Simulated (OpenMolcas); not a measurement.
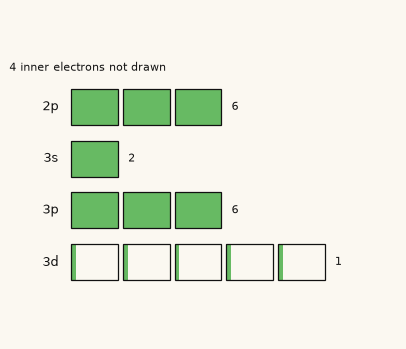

Figure 1. The outer shells of the leading configuration of the lowest level: a box for each of the 2l + 1 orbitals, shaded by the share of the shell that is filled, with the electron count at the right.

Multiconfigurational calculation, with input and output: V⁴⁺

- system: V⁴⁺, among 6 point charges of −1.6 e at 2.14 Å, octahedron (Oh), whose field is part of the energies.
- method: state-averaged CASSCF, active space 1 electron in the shell 3d, basis ANO-RCC-VDZP, DKH2 scalar Hamiltonian, spin-orbit coupling by RASSI with atomic mean-field integrals (OpenMolcas)

## Input
```
&GATEWAY
Coord
1

V 0.0 0.0 0.0
Basis=ANO-RCC-VDZP
Group=XYZ
NoMove
AngMom=0.0 0.0 0.0
AMFI
XField
3 Angstrom 0
2.140000 0.000000 0.000000 -1.600000
0.000000 2.140000 0.000000 -1.600000
0.000000 0.000000 2.140000 -1.600000
&SEWARD
&RASSCF
FileOrb=start.orb
Symmetry=1
Spin=2
nActEl=1 0 0
Inactive=3 6
Ras2=5 0
CIRoot=5 5 1
SDav=5
CIMx=300
Iter=120 100
PrWF=0.3
OrbListing=Nothing
MaxOrb=0
>>> COPY $Project.JobIph JOB001
&RASSI
NrOfJobIphs=1 5
1 2 3 4 5
IphNames
JOB001
EJob
SpinOrbit
DIPRint=1.0
SOCoupling=1000.0
Subsets=2
Property=9
'ANGMOM' 1 'ANGMOM' 2 'ANGMOM' 3 'MLTPL  1' 1 'MLTPL  1' 2 'MLTPL  1' 3
'AMFI' 1 'AMFI' 2 'AMFI' 3
SOProperty=3
'ANGMOM' 1 'ANGMOM' 2 'ANGMOM' 3
```

The file start.orb holds starting orbitals from an earlier step. A driver script formed the levels outside the program, from RASSI's spin-orbit matrix and the active-space energies, averaged over the components of each term or state.

Hardware: 1 CPU thread, shared host.

## The program's output (extracts)
```
--- SEWARD ---
Basis set label: V.ANO-RCC...5S4P2D1F.

      Electronic valence basis set:
      ------------------
      Associated Effective Charge  23.000000 au
      Associated Actual Charge     23.000000 au
      Nuclear Model: Point charge

      Shell  nPrim  nBasis  Cartesian Spherical Contaminant
         s      21       5        X
         p      15       4        X
         d      10       2                 X
         f       6       1                 X
                  Relativistic Douglas-Kroll-Hess integrals:
                    - DKH order of Hamiltonian: 2
                    - DKH order of Properties : 0
                  Atomic mean-field integrals
--- RASSCF ---
Wave function specifications:
      -----------------------------

      Number of closed shell electrons          18
      Number of electrons in active shells       1
      Max number of holes in RAS1 space          0
      Max nr of electrons in RAS3 space          0
      Number of inactive orbitals                9
      Number of active orbitals                  5
      Number of secondary orbitals              20
      Spin quantum number                      0.5
      State symmetry                             1
Orbital specifications:
      -----------------------

      Symmetry species                           1   2
                                                ag  au
      Frozen orbitals                            0   0
      Inactive orbitals                          3   6
      Active orbitals                            5   0
      RAS1 orbitals                              0   0
      RAS2 orbitals                              5   0
      RAS3 orbitals                              0   0
      Secondary orbitals                         7  13
      Deleted orbitals                           0   0
      Number of basis functions                 15  19
      Number of CSFs                             5
      Number of root(s) required                 5
      Iter CI   SX   CI       RASSCF       Energy    max ROT     max BLB   max BLB  Level Ln srch  Step   QN
          iter iter root      energy       change     param      element    value   shift minimum  type update
 Nr of preliminary CI iterations:   1
        1   1    5    0  -953.90692153    0.00E+00  -3.13E-01*   5  11 2 -5.28E-01*  0.17   0.00    SX    NO
        2   1    4    0  -954.18067234   -2.74E-01* -7.22E-03    6  12 2  6.01E-02*  0.30   0.00    SX    NO
        3   1    4    0  -954.18234354   -1.67E-03* -3.31E-03    6   9 2  4.52E-03*  0.29   0.00    SX    NO
        4   1    3    0  -954.18236805   -2.45E-05*  2.20E-04    4  10 2  8.29E-04*  0.29   0.00    SX    NO
        5   1    3    0  -954.18236858   -5.34E-07* -4.10E-05    5   8 2  1.39E-04*  0.29   1.09    QN   YES
        6   1    2    0  -954.18236860   -1.42E-08* -3.60E-06    1  10 2 -4.43E-06   0.29   0.99    QN   YES
        7   1    2    0  -954.18236860   -2.09E-11   1.96E-07    5  11 2 -4.79E-07   0.29   1.07    QN   YES
      Convergence after  7 iterations
        8   1    2    0  -954.18236860   -3.41E-13   1.96E-07    6  16 2 -1.15E-08   0.29   1.07    QN   YES
      Natural orbitals and occupation numbers for root  1
      sym 1:   0.000000  -0.000000   0.000000   1.000000   0.000000
      Natural orbitals and occupation numbers for root  2
      sym 1:   0.000000   1.000000  -0.000000  -0.000000   0.000000
      Natural orbitals and occupation numbers for root  3
      sym 1:   1.000000   0.000000   0.000000   0.000000   0.000000
::    RASSCF root number  1 Total energy:   -954.18663007
::    RASSCF root number  2 Total energy:   -954.18663007
::    RASSCF root number  3 Total energy:   -954.18663007
::    RASSCF root number  4 Total energy:   -954.17597639
::    RASSCF root number  5 Total energy:   -954.17597639
--- RASSI ---
SPIN-FREE ENERGIES:
  (Shifted by EMIN (a.u.) =       -954.1866300717)

 SF State       Relative EMIN(au)   Rel lowest level(eV)    D:o, cm**(-1)      L_eff

     1             0.0000000000        0.0000000000              0.0000         2.0
     2             0.0000000000        0.0000000000              0.0000         2.0
     3             0.0000000000        0.0000000000              0.0000         2.0
     4             0.0106536856        0.2899015546           2338.2137         2.0
     5             0.0106536856        0.2899015546           2338.2137         2.0
     Dipole printing threshold changed to   1.00000000E+00
Eigenvalues of complex Hamiltonian:
   -----------------------------------
  (Shifted by EMIN (a.u.) =       -954.1866300717)

 SO State       Relative EMIN(au)   Rel lowest level(eV)    D:o, cm**(-1)     J-value

     1            -0.0006944935        0.0000000000              0.0000         1.0
     2            -0.0006944935        0.0000000000              0.0000         1.0
     3            -0.0006944935        0.0000000000              0.0000         1.8
     4            -0.0006944935        0.0000000000              0.0000         1.8
     5             0.0010777383        0.0482248853            388.9599         2.0
     6             0.0010777383        0.0482248853            388.9599         2.0
     7             0.0108093100        0.3130344410           2524.7930         1.2
     8             0.0108093100        0.3130344410           2524.7930         1.2
     9             0.0108093100        0.3130344410           2524.7930         2.2
    10             0.0108093100        0.3130344410           2524.7930         2.2
Weights of the five most important spin-orbit-free states for each spin-orbit state.

 SO State  Total energy (au)           Spin-free states, spin, and weights
 -------------------------------------------------------------------------------------------------------
    1        -0.000694       3 0.5  0.6576    1 0.5  0.1644    2 0.5  0.1644    5 0.5  0.0135    4 0.5  0.0000
    2        -0.000694       3 0.5  0.6576    1 0.5  0.1644    2 0.5  0.1644    5 0.5  0.0135    4 0.5  0.0000
    3        -0.000694       2 0.5  0.4932    1 0.5  0.4932    4 0.5  0.0135    3 0.5  0.0000    5 0.5  0.0000
    4        -0.000694       2 0.5  0.4932    1 0.5  0.4932    4 0.5  0.0135    3 0.5  0.0000    5 0.5  0.0000
    5         0.001078       1 0.5  0.3333    3 0.5  0.3333    2 0.5  0.3333    5 0.5  0.0000    4 0.5  0.0000
    6         0.001078       1 0.5  0.3333    3 0.5  0.3333    2 0.5  0.3333    5 0.5  0.0000    4 0.5  0.0000
    7         0.010809       5 0.5  0.9865    3 0.5  0.0090    1 0.5  0.0023    2 0.5  0.0023    4 0.5  0.0000
    8         0.010809       5 0.5  0.9865    3 0.5  0.0090    1 0.5  0.0023    2 0.5  0.0023    4 0.5  0.0000
    9         0.010809       4 0.5  0.9865    2 0.5  0.0068    1 0.5  0.0068    3 0.5  0.0000    5 0.5  0.0000
   10         0.010809       4 0.5  0.9865    2 0.5  0.0068    1 0.5  0.0068    3 0.5  0.0000    5 0.5  0.0000
 -------------------------------------------------------------------------------------------------------
```

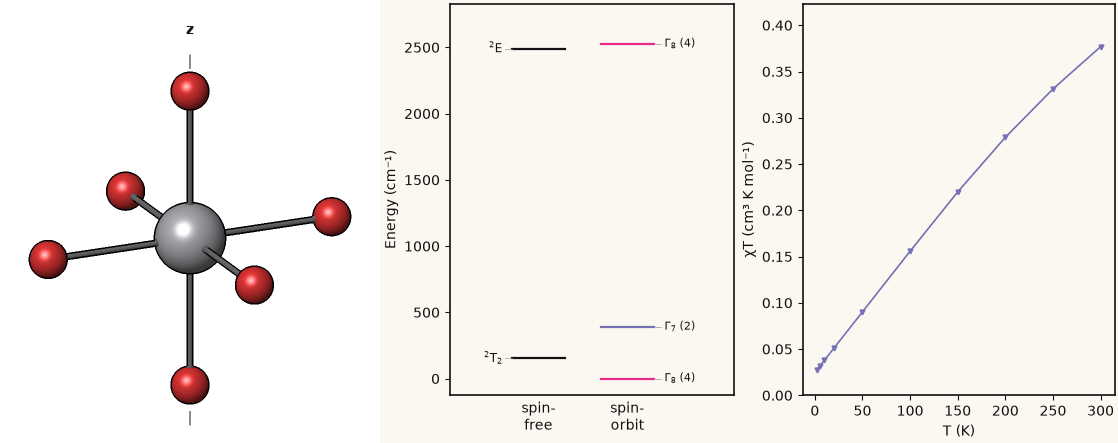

Figure 2. V⁴⁺ (3d) among 6 point charges of −1.6 e at 2.14 Å, arranged as: octahedron (Oh), with its levels and susceptibility. Labels give the representation in O, Td, D4 or D3 as the site allows (double group for half-integer spin) where it could be assigned and, in brackets, the degeneracy; spin-free states, where drawn, share the zero of the spin-orbit levels. Powder susceptibility by Van Vleck's formula. The ground level is Γ₈, 4-fold degenerate, 100 % from states of spin multiplicity 2. The next level lies at 389 cm⁻¹ (Γ₇). The lowest spin-free state is ²T₂, from the free-ion D term; of the same spin there follows at 2,340 cm⁻¹ (²E) above it. A ligand-field fit to the spin-free states gives |10Dq| = 2,340 cm⁻¹. χT is 0.0274 cm³ K mol⁻¹ at 2 K and 0.377 at 300 K, an effective moment of 1.74 μB.

## Results in brief

```tsv
quantity	value
outcome	converged
energy of the lowest spin-free term	−954.18663 hartree
energy of the lowest spin-orbit level	−954.18732 hartree
largest spread among components of a term	0.0 cm⁻¹
wall time	1.1 s
```

## Notes

Limits: point charges lack covalency, field too small at true ligand charges.
